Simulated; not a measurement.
# SiP (quartet): the correlation ladder at distance Si1–P2 = 3.721 Å, 6-31G, part 2 of 2

Gaussian basis; 6-31G, core rule «outside noble gas», up to 10 orbitals frozen. Earlier steps stand in the parts before.

## Step 11: CCSDTQ on UHF

in.yaml

```yaml
crystal:
  periodic: [false, false, false]
  atoms:
    - {symbol: Si, position_ang: [0.000000, 0.000000, 0.000000]}
    - {symbol: P, position_ang: [0.000000, 0.000000, 3.721000]}
basis:
  gaussian: {orbitals: 6-31G}
magnetization: {spin_polarized: true, initial_magnetization: 3}
correlation: {method: ccsdtq, electrons: outside_noble_gas}
```

The run is started by

```sh
$ dft run in.yaml --threads 1 --pin off --events-out ev --progress --plain --max-ram 2393MiB
```

The log of the run, shortened:

```text
Functional definition: HF
  name "HF"
  cite "Fock, Z. Phys. 61, 126 (1930) doi:10.1007/BF01340294"
  parent pbe
[...]
486 factors; integrals over basis functions are off by at most 2.9e-8 eV
[...]
mean field -17129.53762415 eV, -629.4988968697 hartree, gradient 3.2e-6 eV, S^2 4.654364; 37 other end points of the search recorded, 0 dependent functions left out
determinant -17129.53762415 eV, -629.4988968697 hartree, with singles and doubles -17130.99378070 eV, -629.5524096363 hartree
determinant -17129.49627507 eV, -629.4973773192 hartree, with singles and doubles -17131.01701689 eV, -629.5532635505 hartree
determinant -17129.28833818 eV, -629.4897357795 hartree, with singles and doubles -17130.86287850 eV, -629.5475990691 hartree
determinant -17128.84904315 eV, -629.4735919848 hartree, with singles and doubles -17130.82004536 eV, -629.5460249800 hartree
[...]
determinant -17128.84904315 eV, -629.4735919848 hartree, with singles and doubles -17131.00189957 eV, -629.5527079990 hartree
determinant -17128.79179358 eV, -629.4714881020 hartree, with singles and doubles -17130.97499668 eV, -629.5517193360 hartree
determinant -17127.97286378 eV, -629.4413929869 hartree, with singles and doubles -17130.78722014 eV, -629.5448186756 hartree
10 core orbitals not correlated: weight in the atoms' cores, before any rotation towards them, 1.000 or more for the frozen orbitals, at most 0.000 for the correlated occupied ones
reference -17129.53762415 eV, -629.4988968697 hartree; 6, 3 occupied and 10, 13 virtual orbitals, 486 factors
second order -0.79508129 eV of doubles, -0.00000000 eV of singles
cycle   1  -1.05757203 eV  change   -2.6e-1 eV  update   6.0e-2
[...]
cycle  14  -1.67033514 eV  change   -1.4e-7 eV  update   4.1e-7
WARN: these amplitudes may be one of several solutions (largest doubles amplitude 0.56, level shift 0.00 eV)
Total energy: -17131.20795928 eV, -629.5602805539 hartree
```

Run time: 58 s. Hardware: 1 thread of Arm Neoverse V2, shared host; peak memory 0.25 GiB.

From the report: ⟨S²⟩ of the determinant 4.654 (pure quartet: 3.75); correlation -1.6703 eV; T1 0.068; largest double amplitude 0.56. The determinant is far from a pure spin state, so its energy mixes those of several spin states (harmless only where they are near-degenerate, as at dissociation). The report flags that the cluster equations may have other roots.

## Step 12: CASSCF and MRCISD+Q, 5 electrons in 5 orbitals

in.yaml

```yaml
crystal:
  periodic: [false, false, false]
  atoms:
    - {symbol: Si, position_ang: [0.000000, 0.000000, 0.000000]}
    - {symbol: P, position_ang: [0.000000, 0.000000, 3.721000]}
basis:
  gaussian: {orbitals: 6-31G}
magnetization: {spin_polarized: false, initial_magnetization: 3}
correlation: {method: fic_mrcisd_q, electrons: outside_noble_gas, active_space: {window: {electrons: 5, orbitals: 5}}}
```

The command is unchanged.

The log of the run, shortened:

```text
Functional definition: HF
  name "HF"
  cite "Fock, Z. Phys. 61, 126 (1930) doi:10.1007/BF01340294"
  parent pbe
[...]
280 factors; integrals over basis functions are off by at most 1.9e-4 eV
[...]
mean field -17128.42767772 eV, -629.4581070911 hartree, gradient 2.9e-6 eV, S^2 3.750000; 16 other end points of the search recorded, 0 dependent functions left out
reference -17128.42767772 eV, -629.4581070911 hartree; 16, 13 occupied and 10, 13 virtual orbitals, 280 factors
state -17130.04348128 eV, -629.5174867767 hartree
contracted CI cycle   1: correlation 0.00000000 eV, 0.0000000000 hartree, residual 5.81e0 eV
contracted CI cycle   2: correlation -1.08223476 eV, -0.0397713940 hartree, residual 9.10e-1 eV
contracted CI cycle   3: correlation -1.11363618 eV, -0.0409253749 hartree, residual 1.97e-1 eV
contracted CI cycle   4: correlation -1.11512830 eV, -0.0409802092 hartree, residual 5.97e-2 eV
[...]
contracted CI cycle  10: correlation -2.45114333 eV, -0.0900778561 hartree, residual 1.09e-2 eV
contracted CI cycle  11: correlation -2.45114860 eV, -0.0900780495 hartree, residual 4.49e-3 eV
contracted CI cycle  12: correlation -2.45114933 eV, -0.0900780763 hartree, residual 1.38e-3 eV
contracted CI cycle  13: correlation -2.45114940 eV, -0.0900780790 hartree, residual 5.16e-4 eV
contracted CI cycle  14: correlation -2.45114941 eV, -0.0900780794 hartree, residual 2.34e-4 eV
state -17128.34520367 eV, -629.4550762255 hartree; corrected -17132.00876824 eV, -629.5897097401 hartree
state -17128.34520367 eV, -629.4550762255 hartree; corrected -17132.00876824 eV, -629.5897097401 hartree
the orbitals are reached from a further start. From the first start the search ends at -17130.03157799 eV, -629.5170493385 hartree
WARN: the results are in doubt because another end's mean lies 1.698 eV lower, and its corrected mean 0.803 eV higher
Total energy: -17132.00876824 eV, -629.5897097401 hartree
In doubt: another end's mean lies 1.698 eV lower, and its corrected mean 0.803 eV higher
```

It took 2.3 s on 1 thread of Arm Neoverse V2, shared host.

From the report: 4 determinants; active occupations 1.96, 1.00, 1.00, 1.00, 0.04. Mind the lines of doubt at the end of the log.

## Step 13: CASSCF and NEVPT2, 5 electrons in 5 orbitals

Edit in.yaml of step 12 so:

```diff
@@ -8,2 +8,2 @@
 magnetization: {spin_polarized: false, initial_magnetization: 3}
-correlation: {method: fic_mrcisd_q, electrons: outside_noble_gas, active_space: {window: {electrons: 5, orbitals: 5}}}
+correlation: {method: sc_nevpt2, electrons: outside_noble_gas, active_space: {window: {electrons: 5, orbitals: 5}}}
```

Same command.

The log of the run, shortened:

```text
Functional definition: HF
  name "HF"
  cite "Fock, Z. Phys. 61, 126 (1930) doi:10.1007/BF01340294"
  parent pbe
[...]
280 factors; integrals over basis functions are off by at most 1.9e-4 eV
[...]
mean field -17128.42767772 eV, -629.4581070911 hartree, gradient 2.9e-6 eV, S^2 3.750000; 16 other end points of the search recorded, 0 dependent functions left out
reference -17128.42767772 eV, -629.4581070911 hartree; 16, 13 occupied and 10, 13 virtual orbitals, 280 factors
state -17130.04348128 eV, -629.5174867767 hartree
state -17130.04348128 eV, -629.5174867767 hartree; corrected -17130.78501435 eV, -629.5447376144 hartree
state -17130.03157813 eV, -629.5170493438 hartree
state -17130.03157813 eV, -629.5170493438 hartree; corrected -17130.74978749 eV, -629.5434430512 hartree
state -17130.04348128 eV, -629.5174867767 hartree; corrected -17130.78501435 eV, -629.5447376144 hartree
state -17128.34520367 eV, -629.4550762255 hartree
state -17128.34520367 eV, -629.4550762255 hartree; corrected -17129.84564196 eV, -629.5102163156 hartree
state -17130.04348128 eV, -629.5174867767 hartree; corrected -17130.78501435 eV, -629.5447376144 hartree
the orbitals are reached from a further start. From the first start the search ends at -17130.03157799 eV, -629.5170493385 hartree
Total energy: -17130.78501435 eV, -629.5447376144 hartree
```

Wall time 1.6 s (1 thread of Arm Neoverse V2, shared host).

From the report: 9 determinants; active occupations 1.30, 1.04, 1.00, 0.96, 0.70.

## Step 14: CASSCF and MRCISD+Q, 9 electrons in 8 orbitals

in.yaml

```yaml
crystal:
  periodic: [false, false, false]
  atoms:
    - {symbol: Si, position_ang: [0.000000, 0.000000, 0.000000]}
    - {symbol: P, position_ang: [0.000000, 0.000000, 3.721000]}
basis:
  gaussian: {orbitals: 6-31G}
magnetization: {spin_polarized: false, initial_magnetization: 3}
correlation: {method: fic_mrcisd_q, electrons: outside_noble_gas, active_space: {window: {electrons: 9, orbitals: 8}, shells: [{species: P, l: s, shell: 3}, {species: P, l: p, shell: 3}, {species: Si, l: s, shell: 3}, {species: Si, l: p, shell: 3}]}}
```

The command is unchanged.

The log of the run, shortened:

```text
Functional definition: HF
  name "HF"
  cite "Fock, Z. Phys. 61, 126 (1930) doi:10.1007/BF01340294"
  parent pbe
[...]
486 factors; integrals over basis functions are off by at most 2.9e-8 eV
[...]
mean field -17128.42776588 eV, -629.4581103306 hartree, gradient 3.5e-6 eV, S^2 3.750000; 17 other end points of the search recorded, 0 dependent functions left out
reference -17128.42776588 eV, -629.4581103306 hartree; 16, 13 occupied and 10, 13 virtual orbitals, 486 factors
state -17130.42343587 eV, -629.5314498503 hartree
contracted CI cycle   1: correlation 0.00000000 eV, 0.0000000000 hartree, residual 5.11e0 eV
contracted CI cycle   2: correlation -0.73234033 eV, -0.0269130106 hartree, residual 8.81e-1 eV
contracted CI cycle   3: correlation -0.75669228 eV, -0.0278079283 hartree, residual 1.54e-1 eV
contracted CI cycle   4: correlation -0.75747635 eV, -0.0278367424 hartree, residual 3.11e-2 eV
contracted CI cycle   5: correlation -0.75750769 eV, -0.0278378940 hartree, residual 6.05e-3 eV
contracted CI cycle   6: correlation -0.75750879 eV, -0.0278379347 hartree, residual 1.39e-3 eV
state -17130.42343587 eV, -629.5314498503 hartree; corrected -17131.19868074 eV, -629.5599395738 hartree
Total energy: -17131.19868074 eV, -629.5599395738 hartree
Checks for a lower state left out: starts, orbital_swaps
```

Wall time 2.8 s (1 thread of Arm Neoverse V2, shared host).

From the report: 392 determinants; active occupations 2.00, 1.96, 1.32, 1.04, 1.00, 0.96, 0.68, 0.04.

## Step 15: CASSCF and NEVPT2, 9 electrons in 8 orbitals

in.yaml

```yaml
crystal:
  periodic: [false, false, false]
  atoms:
    - {symbol: Si, position_ang: [0.000000, 0.000000, 0.000000]}
    - {symbol: P, position_ang: [0.000000, 0.000000, 3.721000]}
basis:
  gaussian: {orbitals: 6-31G}
magnetization: {spin_polarized: false, initial_magnetization: 3}
correlation: {method: sc_nevpt2, electrons: outside_noble_gas, active_space: {window: {electrons: 9, orbitals: 8}, shells: [{species: P, l: s, shell: 3}, {species: P, l: p, shell: 3}, {species: Si, l: s, shell: 3}, {species: Si, l: p, shell: 3}]}}
```

Launched as before.

The log of the run, shortened:

```text
Functional definition: HF
  name "HF"
  cite "Fock, Z. Phys. 61, 126 (1930) doi:10.1007/BF01340294"
  parent pbe
[...]
486 factors; integrals over basis functions are off by at most 2.9e-8 eV
[...]
mean field -17128.42776588 eV, -629.4581103306 hartree, gradient 3.5e-6 eV, S^2 3.750000; 17 other end points of the search recorded, 0 dependent functions left out
reference -17128.42776588 eV, -629.4581103306 hartree; 16, 13 occupied and 10, 13 virtual orbitals, 486 factors
state -17130.42343587 eV, -629.5314498503 hartree
state -17130.42343587 eV, -629.5314498503 hartree; corrected -17130.91809349 eV, -629.5496281823 hartree
Total energy: -17130.91809349 eV, -629.5496281823 hartree
Checks for a lower state left out: starts, orbital_swaps
```

Wall time 2.2 s (1 thread of Arm Neoverse V2, shared host).

From the report: 392 determinants; active occupations 2.00, 1.96, 1.32, 1.04, 1.00, 0.96, 0.68, 0.04.

## Step 16: Full CI

in.yaml

```yaml
crystal:
  periodic: [false, false, false]
  atoms:
    - {symbol: Si, position_ang: [0.000000, 0.000000, 0.000000]}
    - {symbol: P, position_ang: [0.000000, 0.000000, 3.721000]}
basis:
  gaussian: {orbitals: 6-31G}
magnetization: {spin_polarized: false, initial_magnetization: 3}
correlation: {method: fci, electrons: outside_noble_gas}
```

Launched as before.

The log of the run, shortened:

```text
Functional definition: HF
  name "HF"
  cite "Fock, Z. Phys. 61, 126 (1930) doi:10.1007/BF01340294"
  parent pbe
[...]
486 factors; integrals over basis functions are off by at most 2.9e-8 eV
[...]
mean field -17128.42776588 eV, -629.4581103306 hartree, gradient 3.5e-6 eV, S^2 3.750000; 17 other end points of the search recorded, 0 dependent functions left out
[...]
determinant -17128.42776588 eV, -629.4581103306 hartree, with singles and doubles -17130.00741889 eV, -629.5161615081 hartree
determinant -17128.28251980 eV, -629.4527726357 hartree, with singles and doubles -17129.89986568 eV, -629.5122090007 hartree
determinant -17127.97765596 eV, -629.4415690965 hartree, with singles and doubles -17130.87790965 eV, -629.5481514536 hartree
determinant -17127.67698705 eV, -629.4305197178 hartree, with singles and doubles -17129.31068060 eV, -629.4905568481 hartree
determinant -17127.64784039 eV, -629.4294485977 hartree, with singles and doubles -17129.29734312 eV, -629.4900667047 hartree
determinant -17127.32066531 eV, -629.4174251354 hartree, with singles and doubles -17128.91616770 eV, -629.4760587666 hartree
determinant -17127.97765596 eV, -629.4415690965 hartree, with singles and doubles -17131.02154487 eV, -629.5534299505 hartree
unrestricted determinant -17129.53762414 eV, -629.4988968697 hartree, S^2 4.6544
10 core orbitals not correlated: weight in the atoms' cores, before any rotation towards them, 1.000 or more for the frozen orbitals, at most 0.000 for the correlated occupied ones
reference -17128.42776588 eV, -629.4581103306 hartree; 6, 3 occupied and 10, 13 virtual orbitals, 486 factors
state -17131.20685224 eV, -629.5602398709 hartree
10 core orbitals not correlated: weight in the atoms' cores, before any rotation towards them, 1.000 or more for the frozen orbitals, at most 0.000 for the correlated occupied ones
state -17131.20810486 eV, -629.5602859036 hartree
Total energy: -17131.20810486 eV, -629.5602859036 hartree
```

It took 58 s on 1 thread of Arm Neoverse V2, shared host; peak memory 0.28 GiB.

From the report: 1,121,120 determinants, symmetry B1.

## Step 17: Natural occupations

Natural occupations of the FCI state about the gap (report; correlated orbitals 1 to 10): 1.985, 1.949, 1.370, 1.038, 0.996, 0.956, 0.626, 0.038, 0.008, 0.006. The count of effectively unpaired electrons, Σ n²(2 − n)², is 4.50; a single determinant of this spin has 3.

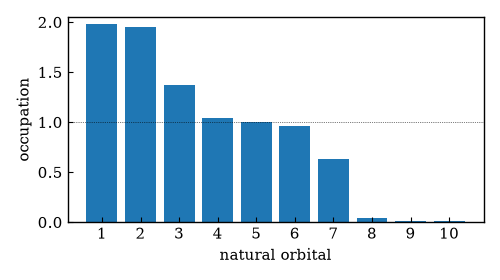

Natural occupations of the FCI state.

## Step 18: Misses and costs

The yardstick is full CI for this spin, exact in this basis with these frozen cores. Rows without a time come out of other runs: HF, MP2 and CCSD of CCSD(T), CCSDT of CCSDT(Q), CASSCF and MRCISD of the multireference runs.

Differences are taken before rounding.

```
          method  energy from the lowest ROHF (kJ/mol)  from FCI (kJ/mol)   time
             UHF                               -107.1             +161.2       
            RMP2                               -127.2             +141.0       
            UMP2                               -183.8              +84.5       
            CISD                               -184.9              +83.4  1.8 s
           RCCSD                               -250.3              +18.0       
           UCCSD                               -255.5              +12.8       
        RCCSD(T)                               -269.0               -0.7  4.1 s
        UCCSD(T)                               -263.8               +4.4  3.9 s
         BCCD(T)                               -263.9               +4.4  4.2 s
          RCCSDT                               -267.1               +1.2       
          UCCSDT                               -267.6               +0.6       
          CISDTQ                               -266.6               +1.7   12 s
       RCCSDT(Q)                               -268.4               -0.1    8 s
       UCCSDT(Q)                               -268.4               -0.1  6.5 s
         RCCSDTQ                               -268.2                0.0   38 s
         UCCSDTQ                               -268.3                0.0   58 s
     CASSCF pair                               -155.9             +112.4       
     NEVPT2 pair                               -227.4              +40.8  1.6 s
  CASSCF valence                               -192.6              +75.7       
  NEVPT2 valence                               -240.3              +28.0  2.2 s
  MRCISD valence                               -265.6               +2.6       
MRCISD+Q valence                               -267.4               +0.9  2.8 s
             FCI                               -268.3                  0   58 s
```

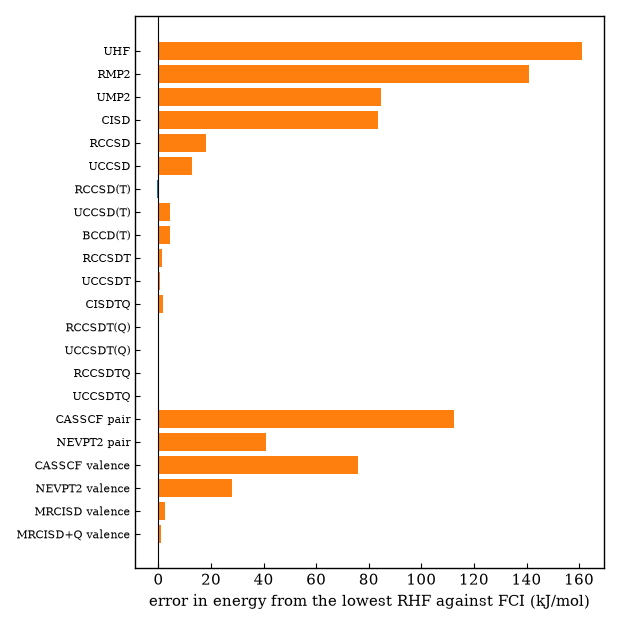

Deviations from FCI, method by method.

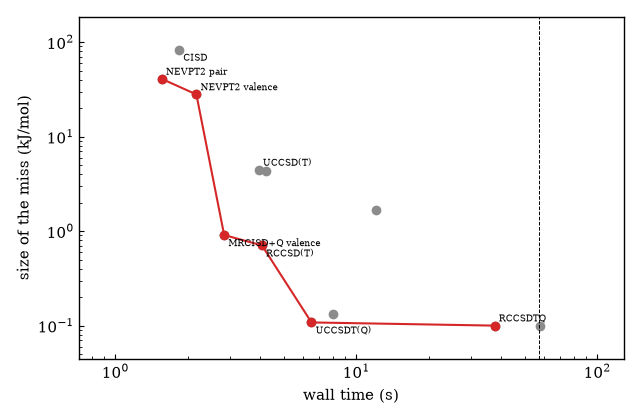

Accuracy for the time spent; red marks the levels that beat every quicker one drawn (of those quicker than the yardstick), and the dashed line is the time of FCI. Only those levels and the largest misses are named. Misses under 0.1 kJ/mol are drawn at that value. Times are from a shared host.

Not comparable, so not listed: CASSCF and MRCISD+Q, 5 electrons in 5 orbitals (they don't share determinant, frozen orbitals or solution with the rows shown, or repeat one).

Left out of the table: ROHF (another determinant or state than the rows shown).

The program flags RCCSD(T), BCCD(T), RCCSDT(Q), UCCSDT(Q), RCCSDTQ, UCCSDTQ as in doubt (see the logs), so those rows may rest on another solution; read them beside their warnings.

## Step 19: Summary of results

This closing draws on all 2 parts.

```
                         quantity                                                                                                       value
          FCI from the ROHF energy                                                                                                  -2.7804 eV
                    RMP2 from FCI                                                                                               +141.0 kJ/mol
                    UMP2 from FCI                                                                                                +84.5 kJ/mol
                   RCCSD from FCI                                                                                                +18.0 kJ/mol
                RCCSD(T) from FCI                                                                                                 -0.7 kJ/mol
                UCCSD(T) from FCI                                                                                                 +4.4 kJ/mol
               RCCSDT(Q) from FCI                                                                                                 -0.1 kJ/mol
               UCCSDT(Q) from FCI                                                                                                 -0.1 kJ/mol
             NEVPT2 pair from FCI                                                                                                +40.8 kJ/mol
          NEVPT2 valence from FCI                                                                                                +28.0 kJ/mol
        MRCISD+Q valence from FCI                                                                                                 +0.9 kJ/mol
levels within 1 kcal/mol (43 meV)  RCCSD(T), RCCSDT, UCCSDT, CISDTQ, RCCSDT(Q), UCCSDT(Q), RCCSDTQ, UCCSDTQ, MRCISD valence, MRCISD+Q valence
                    T1 diagnostic                                                                                                       0.082
   effectively unpaired electrons                                                                                                        4.50
```

What this shows: RCCSD(T) lands -0.7 kJ/mol from the yardstick (0.3 % of the correlation energy). CCSD(T) misses by -0.7 kJ/mol on the restricted determinant and by +4.4 kJ/mol on the unrestricted one; the two need not hold the same state or core. RCCSD(T) falls below full CI, which methods that aren't variational can do. The occupations show strong static correlation (4.5 unpaired electrons where one determinant has 3). Coupled cluster on one determinant still stays close here. Of the multireference levels listed MRCISD+Q valence comes nearest in total energy (+0.9 kJ/mol), which doesn't show that its space is the better one. Coupled cluster took another determinant than the lowest Hartree-Fock one. These misses are within one basis, not against nature; the frozen cores of restricted and unrestricted runs differ, which can shift their rows.

Levels on UHF freeze UHF's core orbitals, full CI those of ROHF, so the U rows can settle a little off it for that reason alone.

With open shells the CI space here admits some triples and quadruples, so it is larger than plain CISD.

For cost: RCCSDTQ gets within 0.0 kJ/mol in 38 s, where FCI took 58 s; the quickest level in the cost chart, NEVPT2 pair, takes 1.6 s and misses by 40.8 kJ/mol.
